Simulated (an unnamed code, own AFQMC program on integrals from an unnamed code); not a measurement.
# BSiH (singlet): quantum Monte Carlo beside coupled cluster, 6-31G

How near does AFQMC come to the top of the ladder for BSiH (singlet)?

Method: 6-31G, frozen cores; program: unnamed code, Gaussian basis, and an in-house AFQMC program on its integrals; all values are calculated.

To be run: Full CI; PBE (unrestricted); r2SCAN (unrestricted); PBE0 (unrestricted); B3LYP (unrestricted); wB97M-V (unrestricted); B2PLYP (unrestricted); CCSD(T) on RHF; Full CI; CCSDT(Q) on RHF; CCSDTQ on RHF; Phaseless AFQMC, CISD trial on RHF; Phaseless AFQMC, single-determinant trial on RHF; Free-projection AFQMC, CISD trial on RHF; Free-projection AFQMC, first-order trial on RHF; UHF; CCSD(T) on UHF; Full CI in the symmetry of the determinant; CCSDT(Q) on UHF; CCSDTQ on UHF; Phaseless AFQMC, CISD trial on UHF; Phaseless AFQMC, single-determinant trial on UHF; Phaseless AFQMC, single-determinant trial on UHF; Free-projection AFQMC, first-order trial on UHF; Free-projection AFQMC, single-determinant trial on UHF.

3 further runs of the same task are left out: 3 that didn't finish.

## 1. What is computed

The geometry is a PBE0/def2-TZVP stationary point (not a proven minimum).

3 atoms, charge 0, spin multiplicity 1.

Atoms are counted from 1 here; the program's logs count them from 0.

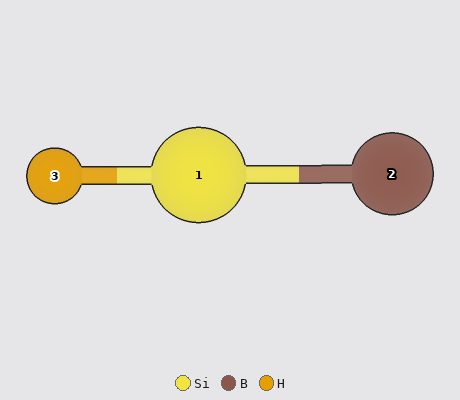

The structure; silicon yellow, boron brown, hydrogen amber; atoms are numbered from 1 in the order of the file.

Geometry (Å):

| atom | x (Å) | y (Å) | z (Å) |
| --- | --- | --- | --- |
| Si1 | 0.0000 | 0.0000 | 0.1742 |
| B2 | 0.0000 | 0.0000 | -1.8643 |
| H3 | 0.0000 | 0.0000 | 1.6901 |

## 2. Full CI

Input file in.yaml:

```yaml
crystal:
  periodic: [false, false, false]
  atoms:
    - {symbol: Si, position_ang: [0.000000, 0.000000, 0.174230]}
    - {symbol: B, position_ang: [0.000000, 0.000000, -1.864326]}
    - {symbol: H, position_ang: [0.000000, 0.000000, 1.690095]}
basis:
  gaussian: {orbitals: 6-31G}
correlation: {method: fci, electrons: outside_noble_gas}
```

Started as:

```sh
$ dft run in.yaml --threads 1 --pin off --events-out ev --progress --plain --max-ram 1843MiB
```

Log (excerpt; [...] marks lines left out):

```text
Functional definition: HF
  name "HF"
  cite "Fock, Z. Phys. 61, 126 (1930) doi:10.1007/BF01340294"
  parent pbe
[...]
499 factors; integrals over basis functions are off by at most 1.1e-7 eV
[...]
mean field -8541.52601571 eV, -313.8952914231 hartree, gradient 2.3e-6 eV, S^2 0.000000; 5 other end points of the search recorded, 0 dependent functions left out; unrestricted orbitals would lower it
6 core orbitals not correlated: weight in the atoms' cores, before any rotation towards them, 1.000 or more for the frozen orbitals, at most 0.000 for the correlated occupied ones
reference -8541.52601571 eV, -313.8952914231 hartree; 4, 4 occupied and 14, 14 virtual orbitals, 499 factors
state -8545.22099138 eV, -314.0310792742 hartree
Total energy: -8545.22099138 eV, -314.0310792742 hartree
```

Run time: 17 s. Hardware: 1 thread of Arm Neoverse V2, shared host; peak memory 0.3 GiB.

From the report: 2,341,648 determinants, symmetry A1.

## 3. PBE (unrestricted)

Edit in.yaml of step 2 so:

```diff
@@ -8,2 +8,4 @@
   gaussian: {orbitals: 6-31G}
-correlation: {method: fci, electrons: outside_noble_gas}
+magnetization: {spin_polarized: true, initial_magnetization: 0}
+hamiltonian: {xc: {name: PBE}}
+output: {orbitals: {seedname: orbitals}}
```

Launched as before.

Log (excerpt; [...] marks lines left out):

```text
Functional definition: PBE
  name "PBE"
  cite "Perdew, Burke & Ernzerhof, Phys. Rev. Lett. 77, 3865 (1996) doi:10.1103/PhysRevLett.77.3865"
  parent pbe
[...]
298 factors; integrals over basis functions are off by at most 1.9e-4 eV
[...]
mean field -8557.51171978 eV, -314.4827552123 hartree, gradient 8.0e-6 eV, S^2 1.000001; 14 other end points of the search recorded, 0 dependent functions left out
reference -8557.51174940 eV, -314.4827563007 hartree; 10, 10 occupied and 14, 14 virtual orbitals, 298 factors
Total energy: -8557.51174940 eV, -314.4827563007 hartree
```

Wall time 3.8 s (1 thread of Arm Neoverse V2, shared host).

From the report: ⟨S²⟩ of the determinant 1.000 (pure singlet: 0.00). The determinant is far from a pure spin state, so its energy mixes those of several spin states (harmless only where they are near-degenerate, as at dissociation).

## 4. r2SCAN (unrestricted)

Edit in.yaml of step 3 so:

```diff
@@ -9,3 +9,2 @@
 magnetization: {spin_polarized: true, initial_magnetization: 0}
-hamiltonian: {xc: {name: PBE}}
-output: {orbitals: {seedname: orbitals}}
+hamiltonian: {xc: {name: r2SCAN}}
```

Same command.

Log (excerpt; [...] marks lines left out):

```text
Functional definition: r2SCAN
  name "r2SCAN"
  cite "Furness, Kaplan, Ning, Perdew & Sun, J. Phys. Chem. Lett. 11, 8208 (2020) doi:10.1021/acs.jpclett.0c02405"
  cite "Furness, Kaplan, Ning, Perdew & Sun, J. Phys. Chem. Lett. 11, 9248 (2020) doi:10.1021/acs.jpclett.0c03077"
  parent r2scan
[...]
298 factors; integrals over basis functions are off by at most 1.9e-4 eV
[...]
mean field -8561.35321783 eV, -314.6239276616 hartree, gradient 6.9e-6 eV, S^2 1.000002; 11 other end points of the search recorded, 0 dependent functions left out
reference -8561.35322767 eV, -314.6239280231 hartree; 10, 10 occupied and 14, 14 virtual orbitals, 298 factors
Total energy: -8561.35322767 eV, -314.6239280231 hartree
```

It took 9 s on 1 thread of Arm Neoverse V2, shared host.

From the report: ⟨S²⟩ of the determinant 1.000 (pure singlet: 0.00). The determinant is far from a pure spin state, so its energy mixes those of several spin states (harmless only where they are near-degenerate, as at dissociation).

## 5. PBE0 (unrestricted)

Edit in.yaml of step 4 so:

```diff
@@ -9,2 +9,3 @@
 magnetization: {spin_polarized: true, initial_magnetization: 0}
-hamiltonian: {xc: {name: r2SCAN}}
+hamiltonian: {xc: {name: PBE0}}
+output: {orbitals: {seedname: orbitals}}
```

Same command.

Log (excerpt; [...] marks lines left out):

```text
Functional definition: PBE0
  name "PBE0"
  cite "Adamo & Barone, J. Chem. Phys. 110, 6158 (1999) doi:10.1063/1.478522"
  cite "Perdew, Burke & Ernzerhof, Phys. Rev. Lett. 77, 3865 (1996) doi:10.1103/PhysRevLett.77.3865"
  parent pbe
[...]
298 factors; integrals over basis functions are off by at most 1.9e-4 eV
[...]
mean field -8558.15962792 eV, -314.5065653971 hartree, gradient 3.5e-6 eV, S^2 1.000000; 8 other end points of the search recorded, 0 dependent functions left out
reference -8558.15965027 eV, -314.5065662183 hartree; 10, 10 occupied and 14, 14 virtual orbitals, 298 factors
Total energy: -8558.15965027 eV, -314.5065662183 hartree
```

Wall time 2.4 s (1 thread of Arm Neoverse V2, shared host).

From the report: ⟨S²⟩ of the determinant 1.000 (pure singlet: 0.00). The determinant is far from a pure spin state, so its energy mixes those of several spin states (harmless only where they are near-degenerate, as at dissociation).

## 6. B3LYP (unrestricted)

Edit in.yaml of step 5 so:

```diff
@@ -9,3 +9,2 @@
 magnetization: {spin_polarized: true, initial_magnetization: 0}
-hamiltonian: {xc: {name: PBE0}}
-output: {orbitals: {seedname: orbitals}}
+hamiltonian: {xc: {name: B3LYP}}
```

Launched as before.

Log (excerpt; [...] marks lines left out):

```text
Functional definition: B3LYP
  name "B3LYP"
  cite "Stephens, Devlin, Chabalowski & Frisch, J. Phys. Chem. 98, 11623 (1994) doi:10.1021/j100096a001"
  cite "Becke, Phys. Rev. A 38, 3098 (1988) doi:10.1103/PhysRevA.38.3098"
  cite "Lee, Yang & Parr, Phys. Rev. B 37, 785 (1988) doi:10.1103/PhysRevB.37.785"
  cite "Vosko, Wilk & Nusair, Can. J. Phys. 58, 1200 (1980) doi:10.1139/p80-159"
[...]
298 factors; integrals over basis functions are off by at most 1.9e-4 eV
[...]
mean field -8563.21160105 eV, -314.6922219853 hartree, gradient 1.9e-6 eV, S^2 1.000000; 11 other end points of the search recorded, 0 dependent functions left out
reference -8563.21179879 eV, -314.6922292520 hartree; 10, 10 occupied and 14, 14 virtual orbitals, 298 factors
Total energy: -8563.21179879 eV, -314.6922292520 hartree
```

It took 3.2 s on 1 thread of Arm Neoverse V2, shared host.

From the report: ⟨S²⟩ of the determinant 1.000 (pure singlet: 0.00). The determinant is far from a pure spin state, so its energy mixes those of several spin states (harmless only where they are near-degenerate, as at dissociation).

## 7. wB97M-V (unrestricted)

Edit in.yaml of step 6 so:

```diff
@@ -9,2 +9,3 @@
 magnetization: {spin_polarized: true, initial_magnetization: 0}
-hamiltonian: {xc: {name: B3LYP}}
+hamiltonian: {xc: {name: wB97M-V}}
+output: {orbitals: {seedname: orbitals}}
```

Same command.

Log (excerpt; [...] marks lines left out):

```text
Functional definition: wB97M-V
  name "wB97M-V"
  cite "Mardirossian & Head-Gordon, J. Chem. Phys. 144, 214110 (2016) doi:10.1063/1.4952647"
  cite "Becke, J. Chem. Phys. 107, 8554 (1997) doi:10.1063/1.475007"
  cite "Vydrov & Van Voorhis, J. Chem. Phys. 133, 244103 (2010) doi:10.1063/1.3521275"
  # Of w^i u^j: cxij and so on, Table III.
[...]
  gx(w, u) = 1 - cx + cx01*u + cx10*w
[...]
298 factors; integrals over basis functions are off by at most 1.9e-4 eV
116 factors; integrals over basis functions are off by at most 8.2e-6 eV
[...]
mean field -8561.41732362 eV, -314.6262835060 hartree, gradient 3.2e-5 eV, S^2 1.000000; 8 other end points of the search recorded, 0 dependent functions left out
reference -8561.41735558 eV, -314.6262846806 hartree; 10, 10 occupied and 14, 14 virtual orbitals, 298 factors
Total energy: -8561.41735558 eV, -314.6262846806 hartree
```

Run time: 11 s. Hardware: 1 thread of Arm Neoverse V2, shared host.

From the report: ⟨S²⟩ of the determinant 1.000 (pure singlet: 0.00). The determinant is far from a pure spin state, so its energy mixes those of several spin states (harmless only where they are near-degenerate, as at dissociation).

## 8. B2PLYP (unrestricted)

Edit in.yaml of step 7 so:

```diff
@@ -9,3 +9,3 @@
 magnetization: {spin_polarized: true, initial_magnetization: 0}
-hamiltonian: {xc: {name: wB97M-V}}
-output: {orbitals: {seedname: orbitals}}
+hamiltonian: {xc: {name: B2PLYP}}
+correlation: {electrons: outside_noble_gas}
```

Same command.

Log (excerpt; [...] marks lines left out):

```text
Functional definition: B2PLYP
  name "B2PLYP"
  cite "Grimme, J. Chem. Phys. 124, 034108 (2006) doi:10.1063/1.2148954"
  cite "Becke, Phys. Rev. A 38, 3098 (1988) doi:10.1103/PhysRevA.38.3098"
  cite "Lee, Yang & Parr, Phys. Rev. B 37, 785 (1988) doi:10.1103/PhysRevB.37.785"
[...]
298 factors; integrals over basis functions are off by at most 1.9e-4 eV
[...]
mean field -8556.72903603 eV, -314.4539921148 hartree, gradient 2.1e-6 eV, S^2 1.000001; 11 other end points of the search recorded, 0 dependent functions left out
6 core orbitals not correlated: weight in the atoms' cores, before any rotation towards them, 1.000 or more for the frozen orbitals, at most 0.000 for the correlated occupied ones
reference -8556.72916280 eV, -314.4539967734 hartree; 4, 4 occupied and 14, 14 virtual orbitals, 298 factors
second order -3.16405247 eV of doubles, -0.00000000 eV of singles
Total energy: -8557.58345696 eV, -314.4853915050 hartree
```

Run time: 2.8 s. Hardware: 1 thread of Arm Neoverse V2, shared host.

From the report: ⟨S²⟩ of the determinant 1.000 (pure singlet: 0.00). The determinant is far from a pure spin state, so its energy mixes those of several spin states (harmless only where they are near-degenerate, as at dissociation).

## 9. CCSD(T) on RHF

Edit in.yaml of step 8 so:

```diff
@@ -8,4 +8,3 @@
   gaussian: {orbitals: 6-31G}
-magnetization: {spin_polarized: true, initial_magnetization: 0}
-hamiltonian: {xc: {name: B2PLYP}}
-correlation: {electrons: outside_noble_gas}
+magnetization: {spin_polarized: false}
+correlation: {method: ccsd_t, electrons: outside_noble_gas, hamiltonian_folder: ham}
```

The command is unchanged.

Log (excerpt; [...] marks lines left out):

```text
Functional definition: HF
  name "HF"
  cite "Fock, Z. Phys. 61, 126 (1930) doi:10.1007/BF01340294"
  parent pbe
[...]
298 factors; integrals over basis functions are off by at most 1.9e-4 eV
[...]
mean field -8541.52598565 eV, -313.8952903185 hartree, gradient 2.3e-6 eV, S^2 0.000000; 5 other end points of the search recorded, 0 dependent functions left out; unrestricted orbitals would lower it
[...]
reference -8541.52598565 eV, -313.8952903185 hartree; 4, 4 occupied and 14, 14 virtual orbitals, 298 factors
second order -2.38740462 eV of doubles, -0.00000000 eV of singles
cycle   1  -3.37274654 eV  change    1.2e-3 eV  update   3.8e-3
[...]
cycle  11  -3.37443190 eV  change   -1.6e-6 eV  update   3.8e-6
perturbative correction -0.17524962 eV, -0.0064403047 hartree
Total energy: -8545.07566717 eV, -314.0257387084 hartree
```

It took 0.33 s on 1 thread of Arm Neoverse V2, shared host.

From the report: correlation -3.5497 eV; T1 0.043; largest double amplitude 0.14.

This run also writes the integrals to the folder ham.

## 10. Full CI

Input file in.yaml:

```yaml
hamiltonian:
  integrals:
    folder: ../ham
correlation: {method: fci}
```

Launched as before.

Log:

```text
Functional definition: HF
  name "HF"
  cite "Fock, Z. Phys. 61, 126 (1930) doi:10.1007/BF01340294"
  parent pbe
  exchange = exact_x
  correlation = 0
reference -8541.52598565 eV, -313.8952903185 hartree; 4, 4 occupied and 14, 14 virtual orbitals, 298 factors
state -8545.22095103 eV, -314.0310777915 hartree
Total energy: -8545.22095103 eV, -314.0310777915 hartree
```

Run time: 16 s. Hardware: 1 thread of Arm Neoverse V2, shared host; peak memory 0.29 GiB.

From the report: 2,341,648 determinants.

## 11. CCSDT(Q) on RHF

Input file in.yaml:

```yaml
crystal:
  periodic: [false, false, false]
  atoms:
    - {symbol: Si, position_ang: [0.000000, 0.000000, 0.174230]}
    - {symbol: B, position_ang: [0.000000, 0.000000, -1.864326]}
    - {symbol: H, position_ang: [0.000000, 0.000000, 1.690095]}
basis:
  gaussian: {orbitals: 6-31G}
magnetization: {spin_polarized: false}
correlation: {method: ccsdt_q, electrons: outside_noble_gas}
```

Launched as before.

Log (excerpt; [...] marks lines left out):

```text
Functional definition: HF
  name "HF"
  cite "Fock, Z. Phys. 61, 126 (1930) doi:10.1007/BF01340294"
  parent pbe
[...]
499 factors; integrals over basis functions are off by at most 1.1e-7 eV
[...]
mean field -8541.52601571 eV, -313.8952914231 hartree, gradient 2.3e-6 eV, S^2 0.000000; 5 other end points of the search recorded, 0 dependent functions left out; unrestricted orbitals would lower it
[...]
reference -8541.52601571 eV, -313.8952914231 hartree; 4, 4 occupied and 14, 14 virtual orbitals, 499 factors
second order -2.38742827 eV of doubles, -0.00000000 eV of singles
cycle   1  -2.88744267 eV  change   -5.0e-1 eV  update   1.2e-1
[...]
cycle  31  -3.62749477 eV  change   -4.5e-7 eV  update   2.4e-7
perturbative correction -0.04212957 eV, -0.0015482331 hartree
WARN: these amplitudes may be one of several solutions (largest doubles amplitude 0.55, level shift 0.00 eV)
Total energy: -8545.19564004 eV, -314.0301476300 hartree
```

It took 0.81 s on 1 thread of Arm Neoverse V2, shared host.

From the report: correlation -3.6696 eV; T1 0.043; largest double amplitude 0.55. The report flags that the cluster equations may have other roots.

## 12. CCSDTQ on RHF

Edit in.yaml of step 11 so:

```diff
@@ -9,2 +9,2 @@
 magnetization: {spin_polarized: false}
-correlation: {method: ccsdt_q, electrons: outside_noble_gas}
+correlation: {method: ccsdtq, electrons: outside_noble_gas}
```

Launched as before.

Log (excerpt; [...] marks lines left out):

```text
Functional definition: HF
  name "HF"
  cite "Fock, Z. Phys. 61, 126 (1930) doi:10.1007/BF01340294"
  parent pbe
[...]
499 factors; integrals over basis functions are off by at most 1.1e-7 eV
[...]
mean field -8541.52601571 eV, -313.8952914231 hartree, gradient 2.3e-6 eV, S^2 0.000000; 5 other end points of the search recorded, 0 dependent functions left out; unrestricted orbitals would lower it
[...]
reference -8541.52601571 eV, -313.8952914231 hartree; 4, 4 occupied and 14, 14 virtual orbitals, 499 factors
second order -2.38742827 eV of doubles, -0.00000000 eV of singles
cycle   1  -2.88744233 eV  change   -5.0e-1 eV  update   1.2e-1
[...]
cycle  39  -3.69027277 eV  change    2.0e-7 eV  update   1.4e-7
WARN: these amplitudes may be one of several solutions (largest doubles amplitude 0.93, level shift 0.00 eV)
Total energy: -8545.21628849 eV, -314.0309064462 hartree
```

Run time: 6.5 s. Hardware: 1 thread of Arm Neoverse V2, shared host.

From the report: correlation -3.6903 eV; T1 0.041; largest double amplitude 0.93. The report flags that the cluster equations may have other roots.

## 13. Phaseless AFQMC, CISD trial on RHF

It reads the integrals that the CCSD(T) run on this determinant wrote.

Started as:

```sh
$ afqmc ham --method phaseless --trial cisd --walkers 200 --populations 1 --least-time 40 --time-step 0.005 --steps-per-block 50 --equilibration-blocks 28 --max-blocks 300 --target-error 0.00034 --factor-cut 1e-05 --seed 4158 --release-times 0.24,0.51,0.99,1.62,2.4 --release-step 0.03 --release-every 4 --taylor-order 6
```

Log:

```text
orbitals 18  electrons 4 4  factors 106 of 298
reference energy -313.89529032 Eh
CCSD correlation -0.12400781 Eh in 16 cycles, weight of the determinant in the CISD state 0.8235
energy of the start -314.019298 Eh
 block  time / (1/Eh)  mean weight  energy / Eh
     1     0.250  1.0004  -314.018211
     2     0.500  1.0003  -314.018276
     3     0.750  0.9998  -314.019073
     4     1.000  1.0002  -314.019609
     5     1.250  0.9998  -314.020747
     6     1.500  1.0004  -314.021118
     7     1.750  1.0001  -314.021533
     8     2.000  0.9995  -314.022184
     9     2.250  1.0002  -314.022766
    10     2.500  1.0000  -314.024204
    17     4.250  1.0006  -314.024502
    25     6.250  1.0000  -314.023974
    33     8.250  0.9998  -314.023820
    41    10.250  1.0000  -314.026468
    49    12.250  0.9998  -314.024642
    57    14.250  1.0001  -314.023522
    65    16.250  1.0004  -314.029768
    73    18.250  1.0000  -314.025074
    81    20.250  1.0001  -314.022421
    89    22.250  0.9991  -314.025002
    97    24.250  1.0000  -314.026579
   105    26.250  1.0000  -314.027532
   113    28.250  0.9997  -314.029918
   121    30.250  1.0005  -314.028361
   129    32.250  1.0001  -314.025720
   137    34.250  1.0001  -314.034934
   145    36.250  1.0004  -314.026275
   153    38.250  0.9995  -314.024493
   161    40.250  0.9992  -314.023460
   169    42.250  0.9999  -314.027012
   177    44.250  0.9999  -314.027738
   185    46.250  0.9997  -314.027792
   193    48.250  0.9993  -314.030207
   201    50.250  0.9996  -314.029373
   209    52.250  0.9999  -314.026933
   217    54.250  1.0007  -314.022498
   225    56.250  1.0010  -314.026622
   233    58.250  1.0010  -314.027130
   241    60.250  1.0007  -314.032892
   249    62.250  0.9992  -314.022604
   257    64.250  0.9993  -314.026037
   265    66.250  1.0001  -314.029611
   273    68.250  1.0009  -314.022687
   281    70.250  1.0002  -314.028395
   289    72.250  1.0004  -314.026653
   297    74.250  0.9999  -314.028933
   305    76.250  1.0005  -314.028760
   313    78.250  1.0001  -314.024437
   321    80.250  1.0010  -314.024850
blocks merged  error / Eh  count
     1  0.000201  300
     2  0.000261  150
     4  0.000339  75
     8  0.000425  37
    16  0.000451  18
    32  0.000488  9
released: time / (1/Eh)  energy / Eh  error  mean overlap
  0.24  -314.027660  0.000474  1.0001
  0.51  -314.027851  0.000449  1.0056
  0.99  -314.027881  0.000412  1.0139
  1.62  -314.028504  0.000464  1.0174
  2.40  -314.028789  0.000457  1.0208
energy -314.027733 +/- 0.000451 Eh
```

Energy -8545.1299 ± 0.0123 eV. Caveats: constraint bias not in the error.

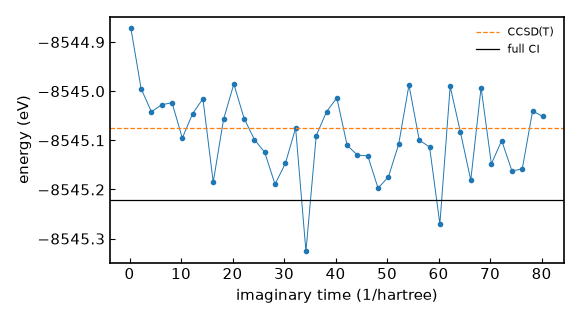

Block energies along the walk.

## 14. Phaseless AFQMC, single-determinant trial on RHF

It reads the integrals that the CCSD(T) run on this determinant wrote.

Started as:

```sh
$ afqmc ham --method phaseless --trial hf --walkers 400 --populations 1 --least-time 40 --time-step 0.005 --steps-per-block 20 --equilibration-blocks 112 --max-blocks 600 --target-error 0.00102 --factor-cut 1e-05 --seed 6777 --taylor-order 6
```

Log:

```text
orbitals 18  electrons 4 4  factors 106 of 298
reference energy -313.89529032 Eh
CCSD correlation -0.12400781 Eh in 16 cycles, weight of the determinant in the CISD state 0.8235
energy of the start -313.895290 Eh
 block  time / (1/Eh)  mean weight  energy / Eh
     1     0.100  1.0003  -313.907404
     2     0.200  0.9999  -313.917994
     3     0.300  1.0003  -313.927598
     4     0.400  1.0004  -313.935403
     5     0.500  1.0004  -313.941372
     6     0.600  1.0004  -313.947799
     7     0.700  1.0009  -313.951956
     8     0.800  1.0000  -313.955606
     9     0.900  1.0001  -313.961069
    10     1.000  1.0004  -313.965118
    18     1.800  1.0002  -313.993536
    35     3.500  1.0002  -314.020805
    52     5.200  1.0001  -314.019676
    69     6.900  0.9991  -314.013634
    86     8.600  0.9998  -314.016626
   103    10.300  1.0002  -314.029390
   120    12.000  1.0000  -314.024826
   137    13.700  1.0000  -314.027208
   154    15.400  1.0005  -314.031358
   171    17.100  1.0002  -314.027706
   188    18.800  0.9993  -314.029248
   205    20.500  1.0004  -314.052675
   222    22.200  1.0004  -314.031057
   239    23.900  1.0000  -314.030738
   256    25.600  0.9997  -314.034396
   273    27.300  1.0005  -314.043203
   290    29.000  1.0000  -314.027155
   307    30.700  1.0004  -314.022978
   324    32.400  0.9996  -314.035718
   341    34.100  1.0008  -314.024425
   358    35.800  0.9995  -314.011659
   375    37.500  0.9995  -314.024975
   392    39.200  1.0007  -314.041098
   409    40.900  1.0000  -314.030260
   426    42.600  0.9997  -314.044486
   443    44.300  0.9997  -314.033483
   460    46.000  0.9997  -314.033031
   477    47.700  1.0003  -314.028050
   494    49.400  1.0001  -314.047878
   511    51.100  0.9993  -314.016455
   528    52.800  0.9998  -314.033958
   545    54.500  0.9998  -314.016948
   562    56.200  0.9998  -314.035203
   579    57.900  1.0006  -314.034578
   596    59.600  0.9989  -314.020290
   613    61.300  0.9991  -314.006428
   630    63.000  0.9999  -314.013578
   647    64.700  1.0001  -314.020947
   664    66.400  1.0000  -314.074393
   681    68.100  1.0001  -314.037378
   698    69.800  0.9997  -314.017546
blocks merged  error / Eh  count
     1  0.000533  600
     2  0.000683  300
     4  0.000885  150
     8  0.001075  75
    16  0.001197  37
    32  0.001360  18
    64  0.001285  9
energy -314.031971 +/- 0.001360 Eh
```

Energy -8545.2453 ± 0.0370 eV. Caveats: constraint bias not in the error.

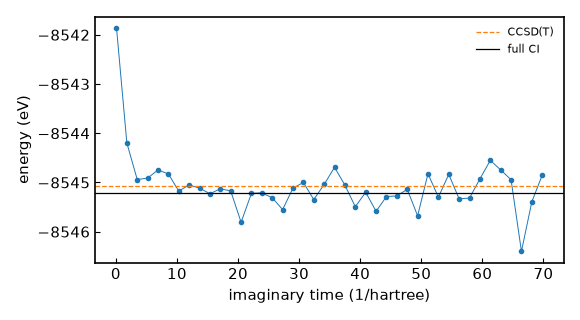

Block energies along the walk.

[end of part 1 of 3]
